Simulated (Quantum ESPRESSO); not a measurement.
## Sn (Fd-3m): functionals and potentials for phonons

Wanted: the same phonon run on Sn (Fd-3m) at several levels.

Main program and level: Quantum ESPRESSO 7.5; DFT LDA, scalar-relativistic, plane waves, PseudoDojo norm-conserving pseudopotentials.

The database entry behind the starting cell differs from later determinations by our own check (about 0.3 % short, nanocrystals), so it need not match the best structure at ambient conditions.

**1. The structure**

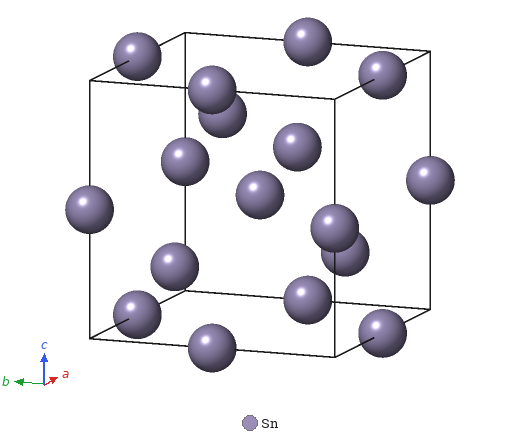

The starting structure, seen from a free direction (tin purple). This picture shows the conventional cell, with its axes. Some periodic images of atoms are drawn too.

**2. A probe with smearing**

A cheap run with smearing and empty bands tells whether the crystal has a gap, which decides between fixed occupations and smearing later on.

The input, probe.in:

```
&CONTROL
  calculation = 'scf'
  prefix      = 'x'
  outdir      = './tmp'
  pseudo_dir  = './pseudo'
  tprnfor     = .true.
  tstress     = .true.
  verbosity   = 'high'
/
&SYSTEM
  ibrav       = 0
  nat         = 2
  ntyp        = 1
  ecutwfc     = 72.0
  occupations = 'smearing'
  smearing    = 'gaussian'
  degauss     = 0.01
/
&ELECTRONS
  conv_thr         = 1.0d-07
  mixing_beta      = 0.7
  electron_maxstep = 100
/
ATOMIC_SPECIES
 Sn    118.7100  Sn.upf
CELL_PARAMETERS angstrom
     0.000000000    3.233342800    3.233342800
     3.233342800    0.000000000    3.233342800
     3.233342800    3.233342800    0.000000000
ATOMIC_POSITIONS crystal
 Sn     0.000000000   0.000000000   0.000000000
 Sn     0.250000000   0.250000000   0.250000000
K_POINTS automatic
 6 6 6 0 0 0
```

Run with:

```sh
> OMP_NUM_THREADS=1 mpirun -n 4 pw.x -nk 4 -in probe.in > probe.out
```

The log of the run:

```text
[banners, grids, parts of the stress and lines that vanish by symmetry left out]
Program PWSCF v.7.5
     Message from routine setup:
     using ibrav=0 with symmetry is DISCOURAGED, use correct ibrav instead
[...]
kinetic-energy cutoff     =      72.0000  Ry
     charge density cutoff     =     288.0000  Ry
     scf convergence threshold =      1.0E-07
[...]
Exchange-correlation= SLA  PW   NOGX NOGC
                           (   1   4   0   0   0   0   0)
[...]
48 Sym. Ops., with inversion, found (24 have fractional translation)
[...]
(     0          1          0      )
                  (     0          0          1      )
[...]
( -0.0000000  1.0000000  0.0000000 )
                  ( -0.0000000  0.0000000  1.0000000 )
[...]
(     1          0         -1      )
[...]
(    -1          1          0      )       ( -0.2500000 )
                  (     0          1         -1      )       ( -0.2500000 )
[...]
( -1.0000000  0.0000000 -0.0000000 )       ( -0.3535534 )
                  ( -0.0000000  1.0000000 -0.0000000 )       ( -0.3535534 )
[...]
number of k points=    16  Gaussian smearing, width (Ry)=  0.0100
[...]
End of self-consistent calculation
[...]
the Fermi energy is     7.7757 ev
!    total energy              =    -314.31216396 Ry
[...]
convergence has been achieved in   5 iterations
[...]
atom    1 type  1   force =     0.00000000   -0.00000000   -0.00000000
     atom    2 type  1   force =     0.00000000   -0.00000000   -0.00000000
[...]
Total force =     0.000000     Total SCF correction =     0.000000
[...]
total   stress  (Ry/bohr**3)                   (kbar)     P=        2.04
[...]
XML data file, charge density, pseudopotentials, collected wavefunctions

   JOB DONE.
```

Elapsed: 10 s, on 4 MPI ranks of Intel Xeon at 2.50GHz (Skylake/Cascade Lake), shared host; 39 s of CPU time.

This step gave:

* volume per atom: 33.80 Å³
* pressure: 0.2040 GPa
* gap on the k-mesh: 0 eV

No gap opens on this mesh, so smearing is kept; the start stands at 0.20 GPa.

**3. Relaxing the cell and atoms**

The relaxation runs at a cutoff a fifth above that of the response, since stress converges more slowly with the basis than frequencies do. Forces and stress are brought to rest with tight thresholds.

The input, relax.in:

```
&CONTROL
  calculation   = 'vc-relax'
  prefix        = 'x'
  outdir        = './tmp'
  pseudo_dir    = './pseudo'
  tprnfor       = .true.
  tstress       = .true.
  forc_conv_thr = 2.0d-05
  etot_conv_thr = 1.0d-07
  nstep         = 40
/
&SYSTEM
  ibrav       = 0
  nat         = 2
  ntyp        = 1
  ecutwfc     = 86
  occupations = 'smearing'
  smearing    = 'mv'
  degauss     = 0.02
/
&ELECTRONS
  conv_thr         = 1.0d-11
  mixing_beta      = 0.7
  electron_maxstep = 100
/
&IONS
/
&CELL
  press_conv_thr = 0.2
/
ATOMIC_SPECIES
 Sn    118.7100  Sn.upf
CELL_PARAMETERS angstrom
     0.000000000    3.233342800    3.233342800
     3.233342800    0.000000000    3.233342800
     3.233342800    3.233342800    0.000000000
ATOMIC_POSITIONS crystal
 Sn     0.000000000   0.000000000   0.000000000
 Sn     0.250000000   0.250000000   0.250000000
K_POINTS automatic
 10 10 10 0 0 0
```

Run with:

```sh
> OMP_NUM_THREADS=1 mpirun -n 4 pw.x -nk 4 -in relax.in > relax.out
```

The log of the run:

```text
[banners, grids, parts of the stress and lines that vanish by symmetry left out]
[banner, memory and clock lines left out]
Program PWSCF v.7.5

[...]
kinetic-energy cutoff     =      86.0000  Ry
     charge density cutoff     =     344.0000  Ry
     scf convergence threshold =      1.0E-11
[...]
energy convergence thresh.=      1.0E-07
     force convergence thresh. =      2.0E-05
     press convergence thresh. =      2.0E-01
     Exchange-correlation= SLA  PW   NOGX NOGC
                           (   1   4   0   0   0   0   0)
[...]
48 Sym. Ops., with inversion, found (24 have fractional translation)
[...]
number of k points=    47  Marzari-Vanderbilt smearing, width (Ry)=  0.0200
[...]
End of self-consistent calculation
[...]
the Fermi energy is     7.8611 ev
!    total energy              =    -314.31461609 Ry
[...]
convergence has been achieved in   9 iterations
[...]
atom    1 type  1   force =     0.00000000    0.00000000   -0.00000000
     atom    2 type  1   force =    -0.00000000   -0.00000000    0.00000000
     Total force =     0.000000     Total SCF correction =     0.000000
[...]
total   stress  (Ry/bohr**3)                   (kbar)     P=        1.22
[...]
number of bfgs steps    =   0
[...]
CELL_PARAMETERS (angstrom)
[...]
ATOMIC_POSITIONS (crystal)
Sn              -0.0000000000        0.0000000000        0.0000000000
Sn               0.2500000000        0.2500000000        0.2500000000
[...]
New effective cutoffs (rho, wfc):  343.53   85.96
[...]
End of self-consistent calculation
[...]
the Fermi energy is     7.8526 ev
!    total energy              =    -314.31461816 Ry
[...]
convergence has been achieved in   3 iterations
[...]
atom    1 type  1   force =     0.00000000   -0.00000000    0.00000000
     atom    2 type  1   force =    -0.00000000    0.00000000   -0.00000000
     Total force =     0.000000     Total SCF correction =     0.000000
[...]
total   stress  (Ry/bohr**3)                   (kbar)     P=        0.93
[...]
number of bfgs steps    =   1
[...]
CELL_PARAMETERS (angstrom)
[...]
ATOMIC_POSITIONS (crystal)
Sn              -0.0000000000        0.0000000000        0.0000000000
Sn               0.2500000000        0.2500000000        0.2500000000
[...]
New effective cutoffs (rho, wfc):  343.37   85.92
[...]
End of self-consistent calculation
[...]
the Fermi energy is     7.8431 ev
!    total energy              =    -314.31461982 Ry
[...]
convergence has been achieved in   6 iterations
[...]
atom    1 type  1   force =     0.00000000    0.00000000   -0.00000000
     atom    2 type  1   force =     0.00000000   -0.00000000   -0.00000000
     Total force =     0.000000     Total SCF correction =     0.000000
[...]
total   stress  (Ry/bohr**3)                   (kbar)     P=        0.63
[...]
number of bfgs steps    =   2
[...]
CELL_PARAMETERS (angstrom)
[...]
ATOMIC_POSITIONS (crystal)
[...]
New effective cutoffs (rho, wfc):  343.14   85.87
[...]
End of self-consistent calculation
[...]
the Fermi energy is     7.8290 ev
!    total energy              =    -314.31462107 Ry
[...]
convergence has been achieved in   5 iterations
[...]
atom    1 type  1   force =    -0.00000000   -0.00000000    0.00000000
     atom    2 type  1   force =    -0.00000000   -0.00000000    0.00000000
     Total force =     0.000000     Total SCF correction =     0.000000
[...]
total   stress  (Ry/bohr**3)                   (kbar)     P=        0.16
[...]
number of bfgs steps    =   3
[...]
CELL_PARAMETERS (angstrom)
[...]
ATOMIC_POSITIONS (crystal)
[...]
New effective cutoffs (rho, wfc):  343.05   85.85
[...]
End of self-consistent calculation
[...]
the Fermi energy is     7.8241 ev
!    total energy              =    -314.31462117 Ry
[...]
convergence has been achieved in   5 iterations
[...]
atom    1 type  1   force =     0.00000000    0.00000000    0.00000000
     atom    2 type  1   force =     0.00000000   -0.00000000   -0.00000000
     Total force =     0.000000     Total SCF correction =     0.000000
[...]
total   stress  (Ry/bohr**3)                   (kbar)     P=        0.00
[...]
bfgs converged in   5 scf cycles and   4 bfgs steps
[...]
End of BFGS Geometry Optimization
     Final enthalpy           =    -314.3146211665 Ry
     File ./tmp/x.bfgs deleted, as requested
[...]
CELL_PARAMETERS (angstrom)
[...]
ATOMIC_POSITIONS (crystal)
Sn              -0.0000000000       -0.0000000000       -0.0000000000
Sn               0.2500000000        0.2500000000        0.2500000000
[...]
Final scf calculation at the relaxed structure.
[...]
kinetic-energy cutoff     =      86.0000  Ry
     charge density cutoff     =     344.0000  Ry
     scf convergence threshold =      1.0E-13
[...]
press convergence thresh. =      2.0E-01
     Exchange-correlation= SLA  PW   NOGX NOGC
                           (   1   4   0   0   0   0   0)
[...]
48 Sym. Ops., with inversion, found (24 have fractional translation)
[...]
number of k points=    47  Marzari-Vanderbilt smearing, width (Ry)=  0.0200
[...]
End of self-consistent calculation
[...]
the Fermi energy is     7.8241 ev
!    total energy              =    -314.31462146 Ry
[...]
convergence has been achieved in  12 iterations
[...]
atom    1 type  1   force =    -0.00000000   -0.00000000    0.00000000
     atom    2 type  1   force =     0.00000000    0.00000000   -0.00000000
     Total force =     0.000000     Total SCF correction =     0.000000
[...]
total   stress  (Ry/bohr**3)                   (kbar)     P=        0.00
[...]
XML data file, charge density, pseudopotentials, collected wavefunctions
```

Wall time 8.5 min (4 MPI ranks); 33 min of CPU time.

Little changed from the start: no atom moved by 0.005 Å and no cell edge by 0.1 %.

The last row of the table of steps is pw.x's closing run on a basis chosen anew for the final cell, so its energy can jump.

Read from the output:

* volume per atom: 33.89 Å³
* pressure: 0 GPa

The volume changes by +0.3 % from the cell with which this run began.

**4. Self-consistent run for the response**

Perturbation theory inherits every error of the wavefunctions, so the threshold is set near the limit of the arithmetic. Smearing stays on, as the first look found no gap above 0.3 eV.

The input, scf.in:

```
&CONTROL
  calculation = 'scf'
  prefix      = 'x'
  outdir      = './tmp'
  pseudo_dir  = './pseudo'
  tprnfor     = .true.
  tstress     = .true.
/
&SYSTEM
  ibrav       = 0
  nat         = 2
  ntyp        = 1
  ecutwfc     = 72.0
  occupations = 'smearing'
  smearing    = 'mv'
  degauss     = 0.02
/
&ELECTRONS
  conv_thr         = 1.0d-12
  mixing_beta      = 0.7
  electron_maxstep = 100
/
ATOMIC_SPECIES
 Sn    118.7100  Sn.upf
CELL_PARAMETERS angstrom
     0.000000000    3.236242008    3.236242008
     3.236242008    0.000000000    3.236242008
     3.236242008    3.236242008    0.000000000
ATOMIC_POSITIONS crystal
 Sn     0.000000000   0.000000000   0.000000000
 Sn     0.250000000   0.250000000   0.250000000
K_POINTS automatic
 12 12 12 0 0 0
```

Run with:

```sh
> OMP_NUM_THREADS=1 mpirun -n 4 pw.x -nk 4 -in scf.in > scf.out
```

The log of the run:

```text
[banners, grids, parts of the stress and lines that vanish by symmetry left out]
[banner, memory and clock lines left out]
Program PWSCF v.7.5

[...]
kinetic-energy cutoff     =      72.0000  Ry
     charge density cutoff     =     288.0000  Ry
     scf convergence threshold =      1.0E-12
[...]
Exchange-correlation= SLA  PW   NOGX NOGC
                           (   1   4   0   0   0   0   0)
[...]
48 Sym. Ops., with inversion, found (24 have fractional translation)
[...]
number of k points=    72  Marzari-Vanderbilt smearing, width (Ry)=  0.0200
[...]
End of self-consistent calculation
[...]
the Fermi energy is     7.8341 ev
!    total energy              =    -314.31471529 Ry
[...]
convergence has been achieved in  10 iterations
[...]
atom    1 type  1   force =     0.00000000    0.00000000    0.00000000
     atom    2 type  1   force =     0.00000000    0.00000000   -0.00000000
     Total force =     0.000000     Total SCF correction =     0.000000
[...]
total   stress  (Ry/bohr**3)                   (kbar)     P=       -0.26
[...]
XML data file, charge density, pseudopotentials, collected wavefunctions
```

Elapsed: 84 s, on 4 MPI ranks.

This step gave:

- pressure: -0.02600 GPa

The cell stands at -0.026 GPa, close enough for phonons.

**5. Linear response at Γ**

At q = 0 one unit cell holds all displacements; symmetry groups them into irreducible representations that are solved one by one. With smeared occupations no response to a homogeneous field can be asked.

The input, ph.in:

```
phonons
&INPUTPH
  prefix       = 'x'
  outdir       = './tmp'
  fildyn       = 'g.dyn'
  tr2_ph       = 1.0d-18
  alpha_mix(1) = 0.4
  nmix_ph      = 8
/
0.000000000000 0.000000000000 0.000000000000
```

Run with:

```sh
> OMP_NUM_THREADS=1 mpirun -n 4 ph.x -nk 4 -in ph.in > ph.out
```

The log of the run:

```text
[banners, grids, parts of the stress and lines that vanish by symmetry left out]
[banner, memory and clock lines left out]
Program PHONON v.7.5

     ./tmp/x.save/

     IMPORTANT: XC functional enforced from input :
     Exchange-correlation= PW
                           (   1   4   0   0   0   0   0)
     Any further DFT definition will be discarded
     Please, verify this is what you really want

     G-vector sticks info

     Reading collected, re-writing distributed wavefunctions in ./tmp/

     Number and degeneracy of irreps per q-point
       N         xq(1)         xq(2)         xq(3)   N irreps
       1   0.000000000   0.000000000   0.000000000       2
        3   3

     Calculation of q =    0.0000000   0.0000000   0.0000000

     phonons

     bravais-lattice index     =            0
     lattice parameter (alat)  =       8.6488  a.u.
     unit-cell volume          =     457.4563 (a.u.)^3
     number of atoms/cell      =            2
     number of atomic types    =            1
     kinetic-energy cut-off    =      72.0000  Ry
     charge density cut-off    =     288.0000  Ry
     convergence threshold     =      1.0E-18
     beta                      =       0.4000
     number of iterations used =            8
     Exchange-correlation= PW
                           (   1   4   0   0   0   0   0)

     celldm(1)=    8.64878  celldm(2)=    0.00000  celldm(3)=    0.00000
     celldm(4)=    0.00000  celldm(5)=    0.00000  celldm(6)=    0.00000

     crystal axes: (cart. coord. in units of alat)
               a(1) = (  0.0000  0.7071  0.7071 )
               a(2) = (  0.7071  0.0000  0.7071 )
               a(3) = (  0.7071  0.7071  0.0000 )

     reciprocal axes: (cart. coord. in units 2 pi/alat)
               b(1) = ( -0.7071  0.7071  0.7071 )
               b(2) = (  0.7071 -0.7071  0.7071 )
               b(3) = (  0.7071  0.7071 -0.7071 )

     Atoms inside the unit cell:

     Cartesian axes

     site n.  atom      mass           positions (alat units)
        1  Sn    118.7100   tau(    1) = (    0.00000    0.00000    0.00000  )
        2  Sn    118.7100   tau(    2) = (    0.35355    0.35355    0.35355  )

     Computing dynamical matrix for
                    q = (   0.0000000   0.0000000   0.0000000 )

     49 Sym.Ops. (with q -> -q+G )

     G cutoff =  545.6856  (  37917 G-vectors)     FFT grid: ( 48, 48, 48)

     number of k points=    72  Marzari-Vanderbilt smearing, width (Ry)=  0.0200
                       cart. coord. in units 2pi/alat
        k(    1) = (   0.0000000   0.0000000   0.0000000), wk =   0.0011574
        k(    2) = (   0.0589256   0.0589256  -0.0589256), wk =   0.0092593
        k(    3) = (   0.1178511   0.1178511  -0.1178511), wk =   0.0092593
        [... further k-points left out ...]

     PseudoPot. # 1 for Sn read from file:
     ./pseudo/Sn.upf
     Pseudo is Norm-conserving + core correction, Zval = 14.0
     Using radial grid of 1608 points,  6 beta functions with:
                l(1) =   0
                l(2) =   0
                l(3) =   1
                l(4) =   1
                l(5) =   2
                l(6) =   2

     Mode symmetry, O_h (m-3m)  point group:

     Atomic displacements:
     There are    2 irreducible representations

     Representation     1      3 modes -  To be done

     Representation     2      3 modes -  To be done

     Alpha used in Ewald sum =   2.7000

     Representation #   1 modes #   1   2   3

     Self-consistent Calculation
      iter #   1   av.it.:   9.7
      thresh= 1.000E-02 alpha_mix =  0.400 |ddv_scf|^2 =  2.012E-06
      iter #   2   av.it.:  15.4
      thresh= 1.418E-04 alpha_mix =  0.400 |ddv_scf|^2 =  1.326E-08
      iter #   3   av.it.:  15.2
      thresh= 1.151E-05 alpha_mix =  0.400 |ddv_scf|^2 =  8.387E-10
      iter #   4   av.it.:  14.9
      thresh= 2.896E-06 alpha_mix =  0.400 |ddv_scf|^2 =  1.840E-11
      iter #   5   av.it.:  14.9
      thresh= 4.289E-07 alpha_mix =  0.400 |ddv_scf|^2 =  3.163E-13
      iter #   6   av.it.:  15.0
      thresh= 5.624E-08 alpha_mix =  0.400 |ddv_scf|^2 =  2.939E-14
      iter #   7   av.it.:  15.8
      thresh= 1.714E-08 alpha_mix =  0.400 |ddv_scf|^2 =  6.251E-16
      iter #   8   av.it.:  15.8
      thresh= 2.500E-09 alpha_mix =  0.400 |ddv_scf|^2 =  4.588E-18
      iter #   9   av.it.:  14.9
      thresh= 2.142E-10 alpha_mix =  0.400 |ddv_scf|^2 =  9.129E-19

     End of self-consistent calculation

     Convergence has been achieved

     Representation #   2 modes #   4   5   6

     Self-consistent Calculation
      iter #   1   av.it.:   9.5
      thresh= 1.000E-02 alpha_mix =  0.400 |ddv_scf|^2 =  1.415E-06
      iter #   2   av.it.:  15.4
      thresh= 1.190E-04 alpha_mix =  0.400 |ddv_scf|^2 =  1.322E-08
      iter #   3   av.it.:  15.3
      thresh= 1.150E-05 alpha_mix =  0.400 |ddv_scf|^2 =  9.799E-10
      iter #   4   av.it.:  15.3
      thresh= 3.130E-06 alpha_mix =  0.400 |ddv_scf|^2 =  5.253E-12
      iter #   5   av.it.:  15.0
      thresh= 2.292E-07 alpha_mix =  0.400 |ddv_scf|^2 =  4.093E-13
      iter #   6   av.it.:  15.7
      thresh= 6.398E-08 alpha_mix =  0.400 |ddv_scf|^2 =  1.057E-14
      iter #   7   av.it.:  16.0
      thresh= 1.028E-08 alpha_mix =  0.400 |ddv_scf|^2 =  2.826E-16
      iter #   8   av.it.:  15.5
      thresh= 1.681E-09 alpha_mix =  0.400 |ddv_scf|^2 =  7.435E-18
      iter #   9   av.it.:  15.7
      thresh= 2.727E-10 alpha_mix =  0.400 |ddv_scf|^2 =  5.741E-19

     End of self-consistent calculation

     Convergence has been achieved

     Number of q in the star =    1
     List of q in the star:
          1   0.000000000   0.000000000   0.000000000

     Diagonalizing the dynamical matrix

     q = (    0.000000000   0.000000000   0.000000000 )

 **************************************************************************
     freq (    1) =       0.028451 [THz] =       0.949032 [cm-1]
     freq (    2) =       0.028451 [THz] =       0.949032 [cm-1]
     freq (    3) =       0.028451 [THz] =       0.949032 [cm-1]
     freq (    4) =       5.586342 [THz] =     186.340309 [cm-1]
     freq (    5) =       5.586342 [THz] =     186.340309 [cm-1]
     freq (    6) =       5.586342 [THz] =     186.340309 [cm-1]
 **************************************************************************

     Mode symmetry, O_h (m-3m)  point group:

     freq (   1-   3) =          0.9  [cm-1]   --> T_1u G_15  G_4- I
     freq (   4-   6) =        186.3  [cm-1]   --> T_2g G_25' G_5+ R
```

Run time: 23 min. Hardware: 4 MPI ranks.

Read from the output:

- largest acoustic frequency at the zone centre before the sum rule: 0.95 cm⁻¹
- highest optical zone-centre mode (no LO-TO term): 186.3 cm⁻¹
- lowest optical zone-centre mode: 186.3 cm⁻¹

The acoustic modes at Γ come out as far as 0.9 cm⁻¹ from zero, where they should vanish, a small numerical error.

(Continued in part 2 of 3.)

[Host names and launcher messages were left out of these logs when they were recorded.]

[Logs are printed without paths, hosts, clocks, repeated set-up lines and the standing remarks that a program may print on its own settings, such as how far it seeks lower states.]

[Hosts, paths, dates, database ids (printed as entryN), source tags and the programs' standing remarks are cut or masked in the printed files.]
